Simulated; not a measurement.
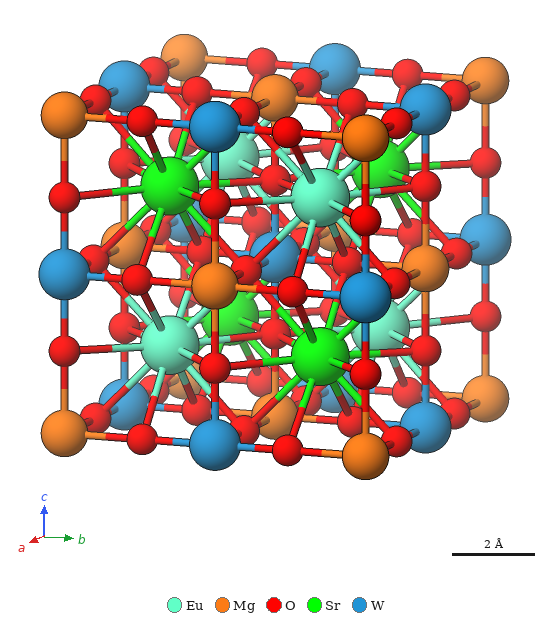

**Figure 1.** The input geometry (ball-and-stick view of the cell 4 times as large as that of the calculation, set on its symmetry axes, seen slightly off an axis). An atom can appear more than once, as a periodic image.

**Single-point calculation of SrEuMgWO6**

- system: SrEuMgWO6 (10 atoms in the cell)
- method: DFT PBE+U, scalar-relativistic, plane waves, PAW, Ueff = 6 eV on Eu f, spin-polarised

The structure derives from a Materials Project entry. It belongs to a series of runs on one base structure; here: band edges sought over the zone. Figures and captions count atoms from 1; the log counts them from 0 in places.

Output:
```
Eu: projections on atomic orbitals take those of the free atom [Kr 4d10] 4f7 5s2 5p6 5d0 6s2, of charge +0.00 (hamiltonian.pseudopotentials.projection_atoms); the dataset's partial waves leave at most 1.0e-3 of an orbital's norm unspanned inside its sphere
Mg: projections on atomic orbitals take those of the free atom [He] 2s2 2p6 3s2, of charge +0.00 (hamiltonian.pseudopotentials.projection_atoms); the dataset's partial waves leave at most 2.0e-8 of an orbital's norm unspanned inside its sphere
O: projections on atomic orbitals take those of the free atom [He] 2s2 2p4, of charge +0.00 (hamiltonian.pseudopotentials.projection_atoms); the dataset's partial waves leave at most 1.9e-8 of an orbital's norm unspanned inside its sphere
Sr: projections on atomic orbitals take those of the free atom [Ar 3d10] 4s2 4p6 5s2, of charge +0.00 (hamiltonian.pseudopotentials.projection_atoms); the dataset's partial waves leave at most 2.8e-6 of an orbital's norm unspanned inside its sphere
W: projections on atomic orbitals take those of the free atom [Kr 4d10 4f14] 5s2 5p6 5d4 6s2, of charge +0.00 (hamiltonian.pseudopotentials.projection_atoms); the dataset's partial waves leave at most 6.5e-5 of an orbital's norm unspanned inside its sphere
Engine: dft, x86_64-unknown-linux-gnu
Pseudopotentials: kind: paw
Pseudopotential: Eu, paw, valence charge 17, recommended cutoff 420 eV (normal), Eu.paw
Pseudopotential: Mg, paw, valence charge 10, recommended cutoff 420 eV (normal), Mg.paw
Pseudopotential: O, paw, valence charge 6, recommended cutoff 420 eV (normal), O.paw
Pseudopotential: Sr, paw, valence charge 10, recommended cutoff 420 eV (normal), Sr.paw
Pseudopotential: W, paw, valence charge 14, recommended cutoff 420 eV (normal), W.paw
Functional definition: PBE
  parameter kappa = 0.804
  parameter beta = 0.06672455060314922
  exchange = pbe_x(kappa = kappa, mu = beta*pi^2/3)
  correlation = pbe_c(beta = beta)
Crystal: 10 atoms, lattice volume = 127.427 Å³
Basis set: ecut = 420 eV, 2445 PW (Γ), exchange–correlation on 80×80×80 points (8 copies of the dense FFT grid, shifted against one another)
Bands: 58, of which v1, the nominal top of the filled ones, is band 44 counted from 1 (43 counted from 0)
Symmetry: 24 space group operations
Space group: F-43m (ITA 216), of the structure as read, at distance tolerance 5.0e-5 Å
Magnetic group: BNS 216.74 (UNI 1576), of the structure as read, at distance tolerance 5.0e-5 Å
k-points: 16 of 216 (time reversal used)
Non-local potential: Eu, projectors of the file, l = 0: 3, l = 1: 2, l = 2: 2, l = 3: 3
Non-local potential: Mg, projectors of the file, l = 0: 3, l = 1: 2, l = 2: 1
Non-local potential: O, projectors of the file, l = 0: 2, l = 1: 2, l = 2: 1
Non-local potential: Sr, projectors of the file, l = 0: 3, l = 1: 2, l = 2: 2
Non-local potential: W, projectors of the file, l = 0: 3, l = 1: 2, l = 2: 2, l = 3: 1
PAW form: soft (Blöchl's): semilocal exchange-correlation on the pseudo side does not see the compensation charge
PAW one-centre angular grid: Eu, 590 points (default); XC on 64 Gauss nodes
PAW one-centre angular grid: Mg, 110 points (default); XC on 64 Gauss nodes
PAW one-centre angular grid: O, 110 points (default); XC on 64 Gauss nodes
PAW one-centre angular grid: Sr, 110 points (default); XC on 64 Gauss nodes
PAW one-centre angular grid: W, 590 points (default); XC on 64 Gauss nodes
Initial density: read from a saved state, or passed on in memory by an earlier SCF of this step, an earlier step, the calling program or the single point that the run made first
Starting moments: Σ|m| = 7.54 μB on 1 of 10 sites; this step starts from the density that it was given
Initial wavefunctions: pseudopotential atomic-orbital guess
Functional: x = pbe(κ = 0.804, μ = 0.2195149727645171), c = pbe(β = 0.06672455060314922)
iter 1 solved again at ethr=6.00e-7 eV; its pass at ethr=3.10e-3 eV (dr2=5.22e-4 eV) is discarded
SCF iter   1: F=—  HF=-28036.111251 eV  |F-HF|=—  |Δ(HF+E_count)|=         —  Δρ=8.01e-7 (↑8.01e-7 ↓5.41e-7)  dr2=7.59e-10  dr2_m=1.13e-10  M=7.000 μB ∫|m|=7.091 μB  β_m=0.30  ethr=6.00e-7  ⟨swp⟩=4.2  Hψ=14801  notcnv=0
eigensolver tolerance schedule: the retry pair's looser diagonalisation over-reported the residual by 688445.20 of it (diagonalisation noise at an unbounded share of the residual, at the tolerance the schedule requests for it); recorded, not acted on — ethr = c·dr2/N_el stays at c = 1.0e-1
preconditioner: auto → Resta (q_TF=auto, 2.560 Å⁻¹)  ε∞=4.7  [insulator: Δε(μ)=1.816 eV  Ē_g=14.048 eV  σ=0.020 eV  W_gap=1.00  n_scr=26 (ndim 8)  ℏωp=26.9 eV  f_vac=0.002  D(μ)=0.00/eV (n_scr^D=0)  ε∞_Penn≈4.7]
spin=Collinear: Resta preconditioning applied to the charge; magnetization (m = ρ↑ − ρ↓) channel mixes plain (no charge-response kernel on spin).
SCF iter   2: F=—  HF=-28036.111248 eV  |F-HF|=—  |Δ(HF+E_count)|=   2.52e-6  Δρ=2.07e-7 (↑2.07e-7 ↓1.68e-7)  dr2=1.15e-10  dr2_m=3.00e-12  M=7.000 μB ∫|m|=7.091 μB  β_m=0.28  ethr=1.00e-12  ⟨swp⟩=10.0  Hψ=9538  notcnv=0
SCF iter   3: F=-28036.111248 eV  HF=-28036.111248 eV  |F-HF|=1.09e-11  |Δ(HF+E_count)|=    0.00e0  Δρ=1.24e-7 (↑1.24e-7 ↓1.10e-7)  dr2=4.79e-11  dr2_m=1.35e-12  M=7.000 μB ∫|m|=7.091 μB  ethr=1.00e-12  ⟨swp⟩=1.0  Hψ=3840  notcnv=0
SCF 1 converged in 3 iterations: F = -28036.111248 eV  dr2 = 4.79e-11
  greatest PAW one-centre occupation: 1.000 electrons in one spin orbital (limit 2), on the Mg atom at site 1 (counted from 0), in its partial waves of l = 0
NSCF: frozen V_eff on 16 k-points
NSCF: frozen V_eff on 16 k-points
NSCF: frozen V_eff on 16 k-points
NSCF: frozen V_eff on 16 k-points
NSCF: frozen V_eff on 5 k-points
NSCF: frozen V_eff on 5 k-points
NSCF: frozen V_eff on 5 k-points
NSCF: frozen V_eff on 3 k-points
NSCF: frozen V_eff on 3 k-points
SCF converged after 3 iterations
Magnetization: 7.0000 μB (47.0000 up, 40.0000 down)
Absolute magnetization: 7.0911 μB (∫|ρ↑−ρ↓|, with the PAW one-centre terms)
Spin contamination: 0.0063 ħ² per cell (⟨S²⟩ above its minimum at these occupations)
Per-site moments (μB) at R_I (Å): [(6.851912402322334, 1.1653137371655051), (0.00020580562268156388, 0.851499364228045), (-0.007338269559386301, 0.796036414644455), (-0.0073382695593857865, 0.796036414644455), (-0.007338269559386171, 0.796036414644455), (-0.007338269559385674, 0.796036414644455), (-0.0073382695593862185, 0.796036414644455), (-0.007338269559385557, 0.796036414644455), (0.0014297049096246705, 1.1653137371655051), (0.004812110418904884, 0.796036414644455)]
Free energy (F): -28036.111248 eV
Harris-Foulkes:  -28036.111248 eV  (|F-HF|=1.09e-11)
Internal energy: -28036.111248 eV  (E = F + TS)
E sigma→0 (E₀):  -28036.111248 eV
Fermi energy:    11.853295 eV
--- Per-component energies (eV) ---
  E_band       = -503.867435
  E_kinetic    = 2173.885945
  E_local      = -6577.543639  (includes V_loc(G=0)·N_el)
  E_nonlocal   = 1064.646409
  E_hartree    = 2349.887619
  E_xc         = -1092.141812
  E_vxc        = -1209.823458  (∫ρ·V_xc dr)
  E_hubbard    = 0.112784  (on-site DFT+U / exact-exchange correction)
  E_vhub       = -20.774904  (the Hubbard potential's part of the band-sum identity)
  E_paw        = -18889.163371  (= ΣΔE_a)
  E_vpaw       = -634.047319  (= ΣTr[D̂ρ^β])
  E_aug_tail   = 0.014659  (compensation charges beyond the density's cutoff)
  E_ewald      = -7065.809840
  E_smearing   = -0.000000  (= −TS)
  E_closure    = -0.000000  (closes the sum)
  Σ components = -28036.111248   (vs F -28036.111248, Δ=0.00e0)
--- Forces (eV/Å), atoms counted from 1 ---
  atom   1  Eu     0.00000000    -0.00000000    -0.00000000
  atom   2  Mg     0.00000000    -0.00000000    -0.00000000
  atom   3  O     -0.00229404     0.00000000     0.00000000
  atom   4  O      0.00229404    -0.00000000    -0.00000000
  atom   5  O     -0.00000000    -0.00229404     0.00000000
  atom   6  O      0.00000000     0.00229404     0.00000000
  atom   7  O      0.00000000     0.00000000    -0.00229404
  atom   8  O      0.00000000    -0.00000000     0.00229404
  atom   9  Sr    -0.00000000     0.00000000     0.00000000
  atom  10  W     -0.00000000     0.00000000    -0.00000000
  max |Σ_I F_I| component: 3.73e-17 eV/Å
--- Stress (GPa, compression-positive) ---
        0.024502       0.000000      -0.000000
        0.000000       0.024502       0.000000
       -0.000000       0.000000       0.024502
  P = ⅓ Tr σ = 0.0245 GPa (0.245 kbar)
--- Band table (eV; the first three rows and the last of 32) ---
  k-point 0 ↑: bands = ["-64.5197", "-62.4909", "-29.2538", "-29.2538", "-29.2538", "-28.7703", "-28.7703", "-28.7703", "-28.0551", "-23.0839", "-7.6831", "-7.0084", "-7.0084", "-7.0084", "-6.6972", "-6.6972", "-6.1929", "-6.1929", "-6.1929", "-5.1750", "-5.1750", "-5.1750", "4.5306", "5.7613", "5.7613", "5.7613", "5.8767", "5.8767", "6.9418", "6.9418", "6.9418", "8.5763", "8.5763", "8.5763", "9.3576", "9.3576", "9.3576", "9.7355", "9.7355", "9.7355", "10.6000", "10.6000", "10.6000", "10.6232", "10.9454", "10.9454", "10.9454", "12.8557", "12.8557", "12.8557", "14.7981", "14.7981", "15.1664", "16.1375", "16.1375", "16.1375", "17.7116", "17.7116"]
  k-point 1 ↑: bands = ["-64.5197", "-62.4909", "-29.2538", "-29.2538", "-29.2538", "-28.7709", "-28.7704", "-28.7704", "-28.0546", "-23.0837", "-7.7519", "-7.0800", "-7.0800", "-7.0129", "-6.6935", "-6.6935", "-6.1971", "-6.1385", "-6.1385", "-5.1336", "-5.1336", "-5.0498", "4.7209", "5.6691", "5.6859", "5.6859", "5.8000", "5.8000", "6.7705", "7.1987", "7.1987", "8.3788", "8.3788", "8.6352", "8.9246", "9.2953", "9.2953", "9.6108", "9.6108", "9.6623", "10.5873", "10.5873", "10.5899", "10.6124", "10.8269", "10.8269", "10.9432", "12.9585", "13.0199", "13.0199", "15.1368", "15.1368", "15.6019", "16.3761", "16.3871", "16.3871", "17.7856", "17.8045"]
  k-point 2 ↑: bands = ["-64.5195", "-62.4908", "-29.2538", "-29.2537", "-29.2537", "-28.7720", "-28.7704", "-28.7704", "-28.0533", "-23.0832", "-7.8459", "-7.1932", "-7.1932", "-7.1135", "-6.6996", "-6.6996", "-6.1120", "-6.0458", "-6.0458", "-5.0510", "-5.0510", "-4.8412", "5.0532", "5.4337", "5.4337", "5.6889", "5.8756", "5.8756", "6.4355", "7.6081", "7.6081", "8.0014", "8.0242", "8.0242", "8.7888", "9.1967", "9.1967", "9.3243", "9.3243", "9.4824", "10.5651", "10.5651", "10.5762", "10.5967", "10.6606", "10.6606", "10.9395", "13.1304", "13.2441", "13.2441", "15.9281", "15.9281", "16.3070", "16.8804", "16.8804", "16.9042", "17.9244", "17.9244"]
  k-point 15 ↓: bands = ["-64.5144", "-62.4904", "-29.2537", "-29.2537", "-29.2536", "-28.7645", "-28.7642", "-28.7641", "-24.9097", "-23.0806", "-7.6950", "-7.2431", "-6.7632", "-6.5337", "-6.3945", "-6.3437", "-4.9123", "-4.8850", "-4.8712", "-4.3798", "-4.3462", "-4.2751", "4.5328", "5.2833", "5.5255", "5.7671", "6.1100", "6.1946", "7.1405", "7.3825", "7.4528", "7.8392", "8.1841", "8.2394", "8.3902", "8.5173", "8.7565", "8.8252", "9.0587", "9.5952", "13.0547", "13.6245", "13.9269", "16.9643", "17.2310", "17.4593", "17.7447", "17.8148", "18.0994", "18.5306", "18.7088", "18.7892", "18.8757", "18.9963", "19.2321", "20.3503", "20.6810", "20.8699"]
Occupation matrices written to [file]
--- Löwdin populations: 10 sites ---
  site symbol       q [e]    m [muB]
     0     Eu     16.5260     7.0194
     1     Mg      8.3870     0.0002
     2      O      6.8543    -0.0062
     3      O      6.8543    -0.0062
     4      O      6.8543    -0.0062
     5      O      6.8543    -0.0062
     6      O      6.8543    -0.0062
     7      O      6.8543    -0.0062
     8     Sr      8.2193     0.0005
     9      W     12.2252     0.0121
  spilling = 0.005940 (of n_electrons = 87.000000)
--- Occupation matrices: 1 shell (run DFT+U table (all-electron-ortho-atomic); ε = 2.04e-5) ---
  Eu0 f_4F: site group Td (-43m)
  Eu0 f_4F up     Tr n = 6.9812  λ = 0.992 0.998 0.998 0.998 0.998 0.998 0.998  [xyz 1.00 (A2u 1.00) A1(1.00) | 3× z(x2-y2) 0.33 (T2u 1.00) T1(1.00) | 3× z3 0.33 (T1u 1.00) T2(1.00)]
  Eu0 f_4F dn     Tr n = 0.0189  λ = 0.002 0.002 0.002 0.002 0.004 0.004 0.004  [3× z3 0.33 (T1u 1.00) T2(1.00) | xyz 1.00 (A2u 1.00) A1(1.00) | 3× z(x2-y2) 0.33 (T2u 1.00) T1(1.00)]
  Tr n, λ and their labels are of the run-group-symmetrised matrices; stabiliser: 24 of 48 elements of G0×{1,Θ} (closed), max defect 3.8e-15 at τ = 4.3e-6
```

File populations.tsv:
```
# site	symbol	l	j	q_up	q_dn
# orbitals = lowdin
# n_electrons = 87.000000
# spilling = 0.005940
# projection_atom_Eu: [Kr 4d10] 4f7 5s2 5p6 5d0 6s2
# projection_atom_Mg: [He] 2s2 2p6 3s2
# projection_atom_O: [He] 2s2 2p4
# projection_atom_Sr: [Ar 3d10] 4s2 4p6 5s2
# projection_atom_W: [Kr 4d10 4f14] 5s2 5p6 5d4 6s2
0	Eu	0_5S	-	0.984465	0.986707
0	Eu	0_6S	-	0.170249	0.158773
0	Eu	1_5P	-	2.991544	2.987170
0	Eu	2_5D	-	0.643741	0.596081
0	Eu	3_4F	-	6.982709	0.024609
1	Mg	0_2S	-	0.995662	0.995626
1	Mg	0_3S	-	0.198130	0.197965
1	Mg	1_2P	-	2.999803	2.999799
2	O	0_2S	-	0.887646	0.887274
2	O	1_2P	-	2.536404	2.542963
3	O	0_2S	-	0.887646	0.887274
3	O	1_2P	-	2.536404	2.542963
4	O	0_2S	-	0.887646	0.887274
4	O	1_2P	-	2.536404	2.542963
5	O	0_2S	-	0.887646	0.887274
5	O	1_2P	-	2.536404	2.542963
6	O	0_2S	-	0.887646	0.887274
6	O	1_2P	-	2.536404	2.542963
7	O	0_2S	-	0.887646	0.887274
7	O	1_2P	-	2.536404	2.542963
8	Sr	0_4S	-	0.974186	0.973960
8	Sr	0_5S	-	0.149918	0.149878
8	Sr	1_4P	-	2.985796	2.985526
9	W	0_5S	-	0.975229	0.975070
9	W	0_6S	-	0.239421	0.238998
9	W	1_5P	-	2.993810	2.993711
9	W	2_5D	-	1.910173	1.898792
```

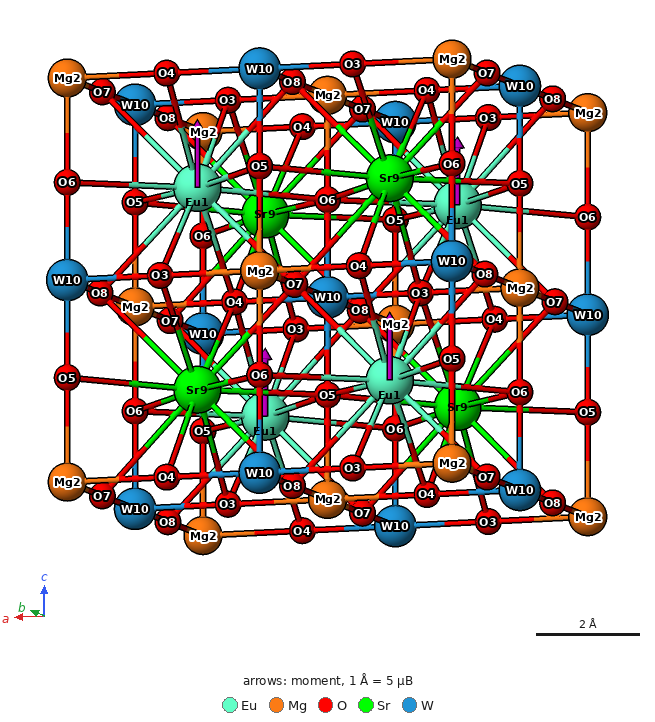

**Figure 2.** Magnetic moments of the sites as pink arrows (ball-and-stick view of the cell 4 times as large as that of the calculation, set on its symmetry axes, seen at an oblique angle; atoms are numbered from 1 in the order of the input); small moments hardly show. The run is collinear, so the axis drawn is arbitrary. Site moments: Eu1 (6.85 μB). They are counted near the atoms and needn't add up to the moment of the cell.

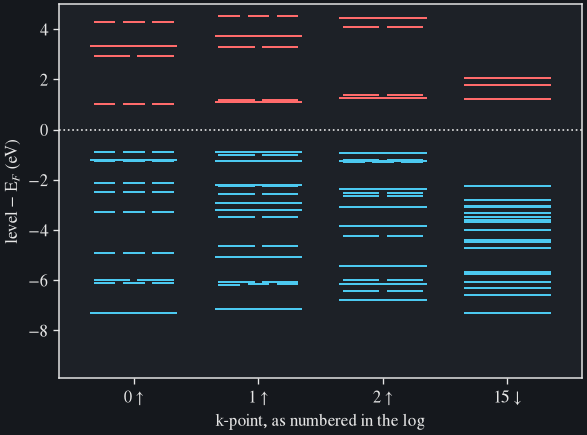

**Figure 3.** Kohn–Sham levels near the Fermi level (dotted) at the few k-points that the log prints; levels within 0.02 eV of each other stand side by side. Among these points the highest filled and lowest empty levels are 1.91 eV apart; the gap on the full mesh, 1.82 eV, has an edge at a point that isn't printed.

The run was set up as follows.

Input file:
```yaml
crystal:
  lattice:
    - [0.0, 3.9940261306, 3.9940261306]
    - [3.9940261306, 0.0, 3.9940261306]
    - [3.9940261306, 3.9940261306, 0.0]
  atoms:
    - { symbol: Eu, position: [0.25, 0.25, 0.25], spin: 7.54 }
    - { symbol: Mg, position: [0.0, 0.0, 0.0] }
    - { symbol: O, position: [0.7415839537, 0.2584160463, 0.2584160463] }
    - { symbol: O, position: [0.2584160463, 0.7415839537, 0.7415839537] }
    - { symbol: O, position: [0.2584160463, 0.7415839537, 0.2584160463] }
    - { symbol: O, position: [0.7415839537, 0.2584160463, 0.7415839537] }
    - { symbol: O, position: [0.2584160463, 0.2584160463, 0.7415839537] }
    - { symbol: O, position: [0.7415839537, 0.7415839537, 0.2584160463] }
    - { symbol: Sr, position: [0.75, 0.75, 0.75] }
    - { symbol: W, position: [0.5, 0.5, 0.5] }
basis:
  ecutwfc: 420
  xc_grid: 2
kpoints:
  mp_grid: { grid: [6, 6, 6] }
  band_path: { path: [VBM, CBM], npoints: 2 }
hamiltonian:
  xc: pbe
  hubbard: { sites: [{ species: Eu, l: f, u_eff: 6.0 }] }
scf:
  occupations: { method: gaussian, width: 0.02 }
  lower_state_search: "off"
output:
  forces: true
  stress: true
  eigenvalues: true
  populations: true
  hubbard: { sites: [{ species: Eu, l: f }] }
magnetization:
  spin_polarized: true
checkpoint:
  read: start.run
  write: ck
  compress: false
  write_wavefunctions: false
  write_every: 100000
```

Run as:
```bash
dft run input.yaml --threads 8 --pin off --max-ram 14336MiB --backend cpu --events-out ev --progress --plain --runs-dir out
```

Summary:

```json
{"quantity": "outcome", "value": "converged"}
{"quantity": "space group (tolerance 0.01 Å)", "value": "F-43m (216)"}
{"quantity": "electrons treated", "value": "87"}
{"quantity": "free energy", "value": "−28036.1112 eV"}
{"quantity": "Fermi energy", "value": "11.853 eV"}
{"quantity": "gap on the k-point mesh", "value": "1.82 eV"}
{"quantity": "gap on the band path", "value": "1.82 eV"}
{"quantity": "net moment of the cell", "value": "7.00 μB"}
{"quantity": "integrated absolute moment", "value": "7.09 μB"}
{"quantity": "pressure", "value": "0.02 GPa"}
{"quantity": "largest force (length of the vector)", "value": "0.002 eV/Å"}
{"quantity": "hardware", "value": "8 threads of Intel Xeon @ 2.50GHz (Skylake/Cascade Lake), 32 GiB of memory available, shared host"}
{"quantity": "wall time", "value": "14 s (CPU time 91 s)"}
{"quantity": "peak memory", "value": "1 GiB"}
```

The electronic state found may not be the lowest one. The program warns: the state was not tested for a lower one. DFT+U on an f shell has many self-consistent states, and spin–orbit coupling is left out here.
